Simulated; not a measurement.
# MgCl2 (model structure): what the settings do to the optical spectrum

How far do the settings move the optical read-outs of MgCl2 (model structure)? The cell was made here by substitution or stacking, whether or not such a phase is known.

Method: DFT, PBE, plane-wave PAW, default files, scalar-relativistic, independent-particle optical response without local fields.

### 1. The starting structure

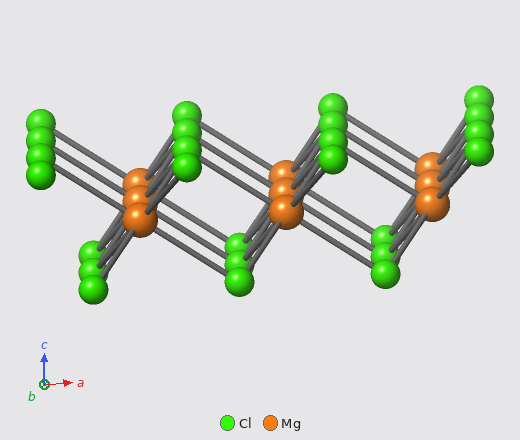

The cell as given, nearly edge on (chlorine green, magnesium orange). 3×3×1 cells are drawn. Bonds to atoms that aren't drawn are left out. Some periodic images of atoms are drawn too.

The cell holds 3 atoms: 2 Cl and 1 Mg. Its edges and angles: a = 3.564 Å, b = 3.564 Å, c = 29.191 Å, α = 90.0°, β = 90.0°, γ = 62.8°. All Co replaced by Mg in a single layer of CoCl2. Vacuum lies along c. The height across the vacuum is the one that the program set for its solve, not the one typed.

### 2. Relaxation

Spectra hang on bond lengths, so the cell is first brought to its minimum.

This step: DFT, PBE, plane-wave PAW, default files, scalar-relativistic, relaxation.

Contents of input.yaml:

```yaml
crystal:
  lattice:
    - [3.56388128, 0.0, 0.0]
    - [1.6317205, 3.16839676, 0.0]
    - [0.0, 0.0, 18.58947171]
  atoms:
    - { symbol: Cl, position: [0.0, 0.0, 0.57249815] }
    - { symbol: Cl, position: [0.35974931, 0.35974931, 0.42750185] }
    - { symbol: Mg, position: [0.67987465, 0.67987465, 0.5] }
  periodic: [true, true, false]
kpoints:
  mp_grid: { grid: [8, 8, 1] }
scf:
  occupations: { method: fermi_dirac, width: 0.05 }
hamiltonian:
  xc: pbe
  pseudopotentials: { kind: paw }
output:
  forces: true
  stress: true
relax:
  f_tol: 0.02
  max_steps: 50
  cell: {}
```

Run with:

```console
dft run input.yaml --threads 4 --pin off --max-ram 8192MiB --backend cpu --events-out ev --progress --plain --runs-dir out
```

Numbers of over 12 decimals in the logs are rounded to 6 here.

What it wrote:

```text
[...]
F+E_penalty+E_count = -4088.40674378 eV   max|allowed force component| = 7.691e-5 eV/Å   (the final SCF, on the basis selected at the relaxed cell)
  cell:  # Å, volume = 341.2144 Å³
    - [3.672030, 0.086755, 0]
    - [1.758364, 3.224824, 0]
    - [0, 0, 29.190809]
  atoms:
    - { symbol: Cl, position: [0.013223, 0.013223, 0.365448] }
    - { symbol: Cl, position: [0.346527, 0.346527, 0.271378] }
    - { symbol: Mg, position: [0.679875, 0.679875, 0.318413] }
[key lines of the parts left out:]
SCF converged after 6 iterations
Free energy (F): -4088.406744 eV
Fermi energy:    -5.247878 eV
P = ½ c Tr σ = 0.0016 N/m
```

Run time: 3.1 s. Hardware: 4 threads of AMD EPYC 9R45, shared host; peak memory 0.74 GiB.

With the open boundary the program solves in a cell lengthened to 29.2 Å along the normal; volumes below are of that cell.

The steps of the relaxation:

| step | energy less that of the first step (eV) | largest force component (eV/Å) | volume (Å³) |
| --- | --- | --- | --- |
| 1 | 0.0000 | 0.4328 | 329.62 |
| 2 | -0.0454 | 0.1943 | 332.72 |
| 3 | -0.0692 | 0.0788 | 338.49 |
| 4 | -0.0790 | 0.0084 | 341.07 |
| 5 | -0.0791 | 0.0001 | 341.21 |
| 6* | -0.0792 | 0.0001 | 341.21 |

Relaxation steps marked * repeat the geometry before them on a plane-wave basis chosen anew for their cell, so energy and pressure can jump there.

The run keeps the 4 symmetry operations that it works with, so distortions that break them were not tested.

```csv
cell as run,before,after,change
a (Å),3.564,3.673,+3.1 %
b (Å),3.564,3.673,+3.1 %
γ (°),62.75,60.04,-4.3 %
```

The atoms that moved most (Å, along periodic axes as changes of fractional coordinates times the final cell, across vacuum about the mean position):

```
atom      dx      dy      dz  length
 Cl2  -0.072  -0.044  -0.025   0.088
 Cl1   0.072   0.044   0.025   0.088
```

Final coordinates:

```cif
data_structure
_symmetry_space_group_name_H-M 'P 1'
_symmetry_Int_Tables_number 1
_cell_length_a 3.6731
_cell_length_b 3.6731
_cell_length_c 29.1908
_cell_angle_alpha 90.000
_cell_angle_beta 90.000
_cell_angle_gamma 60.045
_cell_volume 341.21
loop_
_atom_site_label
_atom_site_type_symbol
_atom_site_fract_x
_atom_site_fract_y
_atom_site_fract_z
_atom_site_occupancy
Cl1 Cl 0.01322 0.01322 0.36545 1
Cl2 Cl 0.34653 0.34653 0.27138 1
Mg3 Mg 0.67987 0.67987 0.31841 1
```

The relaxation ends with a largest force component of 7.7e-5 eV/Å.

### 3. Spectrum

With the density converged, the vertical transitions are summed over the zone.

This step: DFT, PBE, plane-wave PAW, default files, scalar-relativistic, independent-particle optical response without local fields.

Contents of input.yaml:

```yaml
crystal:
  lattice:
    - [3.6720300711, 0.0867546817, 0.0]
    - [1.7583638463, 3.2248236853, 0.0]
    - [0.0, 0.0, 17.75]
  atoms:
    - { symbol: Cl, position: [0.0132225953, 0.0132225953, 0.577352183] }
    - { symbol: Cl, position: [0.3465267113, 0.3465267113, 0.422647817] }
    - { symbol: Mg, position: [0.6798746533, 0.6798746533, 0.5] }
kpoints:
  mp_grid: { grid: [8, 8, 1] }
scf:
  occupations: { method: fixed }
hamiltonian:
  xc: pbe
  pseudopotentials: { kind: paw }
output:
  optics:
    e_range: [0, 12]
    de: 0.05
    sigma: 0.15
    nscf_kmesh: { grid: [16, 16, 1] }
    bands: { spectra_wanted_up_to: 12 }
```

What it wrote:

```text
[...]
Crystal: 3 atoms, lattice volume = 207.482 Å³
Basis set: ecut = 420 eV, 4051 PW (Γ)
Bands: 16, of which v1, the nominal top of the filled ones, is band 12 counted from 1 (11 counted from 0)
[...]
k-points: 21 of 64
[...]
SCF 1 converged in 8 iterations: F = -4088.406761 eV  dr2 = 1.61e-12
[...]
SCF converged after 8 iterations
Free energy (F): -4088.406761 eV
[...]
Fermi energy:    -5.012835 eV
[...]
(head of the table of spectra)
# eps_inf(xx yy zz) = 1.742975 1.743052 1.683601
# eps_inf_bands = all
# eps_inf_summed_bands(xx yy zz) = 1.717528 1.717608 1.659717
# eps_inf_completed(xx yy zz) = 1.742975 1.743052 1.683601
# k_sum = mesh_cells
# eps2_relative_error = 0.0005
# eps_inf_relative_error = 0.0050
# f_sum_n_eff(xx yy zz) = 12.114023 12.113368 12.164678 of n_electrons = 24.000000
# f_sum_n_eff_momentum_only(xx yy zz) = 15.576578 15.577292 15.646622
# n_bands = 35
# n_bands_set_by = photon_energy
# valid_up_to_ev = 16.176127
# evaluated_top_ev = 94.300000
# all_electron_strengths = true
# band_completion = completed
# lanczos_steps = 10
# wanted_up_to_ev = 12.000000
# change_inside_cells = 0.0016 (estimated)
```

The job ended after 8.2 s (4 threads; peak memory 1.2 GiB; 31 s of CPU time).

Read-outs, printed or worked out from the files:

- static polarisability along x: 1.049 Å
- onset (0.5 % absorbance, or the direct gap if higher): 5.977 eV
- strongest absorbance peak: 11.12 eV
- peak absorbance: 19.66 %
- least direct gap on the mesh: 5.977 eV
- bands summed: 35
- spectra valid up to: 16.18 eV
- program's estimate of the k-sum error in Im epsilon: 0.05 %
- electrons in the f-sum: 12.11

The absorbance of the free sheet, E ∥ x or y has structure finer than the step of the table below, so its rows give means over 1 eV, whole bins alone (the curve runs from 0 to 12 eV). Peaks (eV: height): 8.4: 18.1, 9.9: 15.5, 11.1: 19.6.

The absorbance of the free sheet, E ∥ x or y by photon energy; means over each step:

| photon energy (eV) | absorbance of the free sheet, E ∥ x or y (%) |
| --- | --- |
| 5 | 0 |
| 6 | 1.20 |
| 7 | 2.51 |
| 8 | 11.6 |
| 9 | 12.5 |
| 10 | 13.8 |
| 11 | 16.5 |

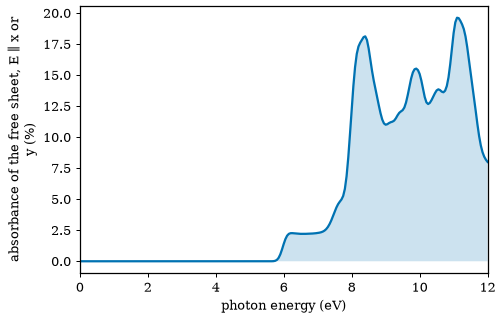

Absorbance of the free sheet, E ∥ x or y against photon energy.

### 4. Cutoff, 300 eV

The geometry of step 3 again, with the cutoff changed.

A check of the basis size.

Changes to input.yaml since step 3:

```diff
@@ -16,2 +16,4 @@
   pseudopotentials: { kind: paw }
+basis:
+  ecutwfc: 300
 output:
```

A lower cutoff is cheaper; the question is how far the property drifts.

What it wrote:

```text
Warning: basis.ecutwfc = 300 eV is below the records' recommended 420 eV, and the density's cutoff is lower with it unless basis.ecutrho_ratio is high enough to keep the records' density cutoff: compare with a run at a higher cutoff
[...]
Crystal: 3 atoms, lattice volume = 207.482 Å³
Basis set: ecut = 300 eV, 2439 PW (Γ)
Bands: 16, of which v1, the nominal top of the filled ones, is band 12 counted from 1 (11 counted from 0)
[...]
k-points: 21 of 64
[...]
SCF 1 converged in 7 iterations: F = -4088.367830 eV  dr2 = 8.70e-12
[...]
SCF converged after 7 iterations
Free energy (F): -4088.367830 eV
[...]
Fermi energy:    -5.012350 eV
[...]
(head of the table of spectra)
# eps_inf(xx yy zz) = 1.742335 1.742411 1.682882
# eps_inf_bands = all
# eps_inf_summed_bands(xx yy zz) = 1.716820 1.716899 1.658934
# eps_inf_completed(xx yy zz) = 1.742335 1.742411 1.682882
# k_sum = mesh_cells
# eps2_relative_error = 0.0005
# eps_inf_relative_error = 0.0051
# f_sum_n_eff(xx yy zz) = 12.104491 12.103726 12.154840 of n_electrons = 24.000000
# f_sum_n_eff_momentum_only(xx yy zz) = 15.559328 15.559923 15.632697
# n_bands = 35
# n_bands_set_by = photon_energy
# valid_up_to_ev = 16.173185
# evaluated_top_ev = 94.350000
# all_electron_strengths = true
# band_completion = completed
# lanczos_steps = 8
# wanted_up_to_ev = 12.000000
# change_inside_cells = 0.0016 (estimated)
```

Wall time 6.1 s (4 threads); peak memory 0.98 GiB.

Read-outs, printed or worked out from the files:

```
onset (0.5 % absorbance, or the direct gap if higher) : 5.979 eV
peak absorbance                                       : 19.59 %
least direct gap on the mesh                          : 5.979 eV
spectra valid up to                                   : 16.17 eV
electrons in the f-sum                                : 12.10
```

The absorbance of the free sheet has structure finer than the step of the table below, so its rows give means over 1 eV, whole bins alone (the curve runs from 0 to 12 eV). Peaks (eV: height): base run 8.4: 18.1, 9.9: 15.5, 11.1: 19.6; cutoff, 300 eV 8.4: 18.2, 9.9: 15.5, 11.1: 19.6.

The runs together. Absorbance of the free sheet against photon energy; means over each step:

| photon energy (eV) | base run (%) | cutoff, 300 eV (%) |
| --- | --- | --- |
| 5 | 0 | 0 |
| 6 | 1.20 | 1.20 |
| 7 | 2.51 | 2.51 |
| 8 | 11.6 | 11.5 |
| 9 | 12.5 | 12.5 |
| 10 | 13.8 | 13.8 |
| 11 | 16.5 | 16.5 |

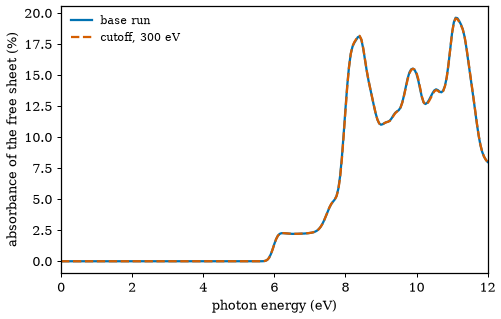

Absorbance of the free sheet against photon energy.

The static polarisability stays at 1.05 Å, the least direct gap stays at 5.98 eV and the onset stays at 5.98 eV, in 74 % of the base run's time.

### 5. Sum at the mesh points, 15×15×1

Without k·p interpolation the sum runs over the mesh points alone, as most programs do it; it is cheaper and noisier.

Changes to input.yaml since step 4:

```diff
@@ -16,4 +16,2 @@
   pseudopotentials: { kind: paw }
-basis:
-  ecutwfc: 300
 output:
@@ -23,3 +21,4 @@
     sigma: 0.15
-    nscf_kmesh: { grid: [16, 16, 1] }
+    nscf_kmesh: { grid: [15, 15, 1] }
+    kdotp_interpolation: "off"
     bands: { spectra_wanted_up_to: 12 }
```

What it wrote:

```text
[...]
Crystal: 3 atoms, lattice volume = 207.482 Å³
Basis set: ecut = 420 eV, 4051 PW (Γ)
Bands: 16, of which v1, the nominal top of the filled ones, is band 12 counted from 1 (11 counted from 0)
[...]
k-points: 21 of 64
[...]
SCF 1 converged in 8 iterations: F = -4088.406761 eV  dr2 = 1.61e-12
[...]
SCF converged after 8 iterations
Free energy (F): -4088.406761 eV
[...]
Fermi energy:    -5.012835 eV
[...]
(head of the table of spectra)
# eps_inf(xx yy zz) = 1.742923 1.743020 1.683764
# eps_inf_bands = all
# eps_inf_summed_bands(xx yy zz) = 1.717507 1.717608 1.659862
# eps_inf_completed(xx yy zz) = 1.742923 1.743020 1.683764
# k_sum = mesh_points (output.optics.kdotp_interpolation: off)
# eps_inf_relative_error = 0.0029
# f_sum_n_eff(xx yy zz) = 12.110203 12.110491 12.171184 of n_electrons = 24.000000
# f_sum_n_eff_momentum_only(xx yy zz) = 15.565130 15.565653 15.656195
# n_bands = 35
# n_bands_set_by = photon_energy
# valid_up_to_ev = 16.412510
# evaluated_top_ev = 94.300000
# all_electron_strengths = true
# band_completion = completed
# lanczos_steps = 9
# wanted_up_to_ev = 12.000000
```

The job ended after 4.9 s (4 threads; peak memory 0.91 GiB).

Read-outs, printed or worked out from the files:

- least direct gap on the mesh: 5.977 eV
- spectra valid up to: 16.41 eV
- electrons in the f-sum: 12.11

The sum runs over mesh points 0.13 Å⁻¹ apart with no interpolation, so peaks are partly noise of the mesh and static values carry its error.

The absorbance of the free sheet has structure finer than the step of the table below, so its rows give means over 1 eV, whole bins alone (the curve runs from 0 to 12 eV). Peaks (eV: height): base run 8.4: 18.1, 9.9: 15.5, 11.1: 19.6; sum at the mesh points, 15×15×1 8.2: 18.6, 9.9: 16.2, 10.5: 15.2, 11.1: 19.8.

The runs together. Table of absorbance of the free sheet by photon energy; means over each step:

| photon energy (eV) | base run (%) | sum at the mesh points, 15×15×1 (%) |
| --- | --- | --- |
| 5 | 0 | 0 |
| 6 | 1.20 | 1.20 |
| 7 | 2.51 | 2.40 |
| 8 | 11.6 | 11.7 |
| 9 | 12.5 | 12.4 |
| 10 | 13.8 | 13.8 |
| 11 | 16.5 | 16.5 |

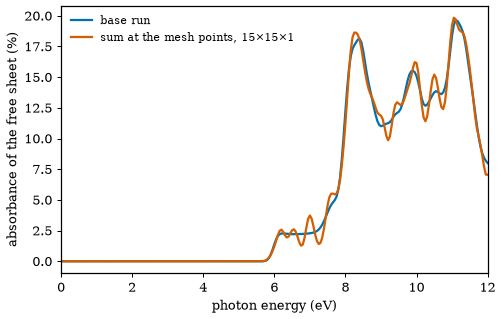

Absorbance of the free sheet against photon energy.

The static polarisability stays at 1.05 Å and the least direct gap stays at 5.98 eV, in 60 % of the base run's time.

### 6. The ladder

Times are for 4 threads of AMD EPYC 9R45, shared host. Results by setting:

| no. | run | static polarisability along x (Å) | least direct gap on the mesh (eV) | time | memory (GiB) |
| --- | --- | --- | --- | --- | --- |
| 1 | spectrum | 1.049 | 5.977 | 8.2 s | 1.2 |
| 2 | cutoff, 300 eV | 1.049 | 5.979 | 6.1 s | 0.98 |
| 3 | sum at the mesh points, 15×15×1 (k not converged) | 1.049 | 5.977 | 4.9 s | 0.91 |

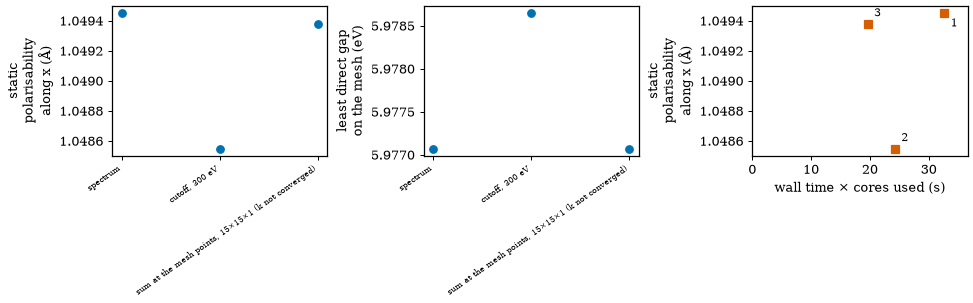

The series as plots; the last panel sets the first result against cost, with the runs numbered as in the table.

### 7. Outcome

```json
{
  "static polarisability along x": "1.05 Å",
  "onset (0.5 % absorbance, or the direct gap if higher)": "5.98 eV",
  "strongest absorbance peak": "11.1 eV",
  "peak absorbance": "19.7 %"
}
```

The static polarisability changes by under 1 % in “cutoff, 300 eV” and “sum at the mesh points, 15×15×1”. Lines 0.15 eV wide carry a tail of absorption under the direct gap, past the threshold already at 5.89 eV. Excitons and phonon-assisted transitions are missing, and so are local fields; PBE gaps are as a rule too small, which pulls the onset down and the polarisability up. In the base run ε includes the program's bounded estimate of what the bands above those summed add. In the base run the cell is 17.8 Å high, and the in-plane polarisability is (ε − 1) times that height over 4π; a run in another cell uses its own height.

[Logs are printed without paths, hosts, clocks, repeated set-up lines and the standing remarks that a program may print on its own settings, such as how far it seeks lower states.]

[Hosts, paths, dates, database ids (printed as entryN), source tags and the programs' standing remarks are cut or masked in the printed files.]
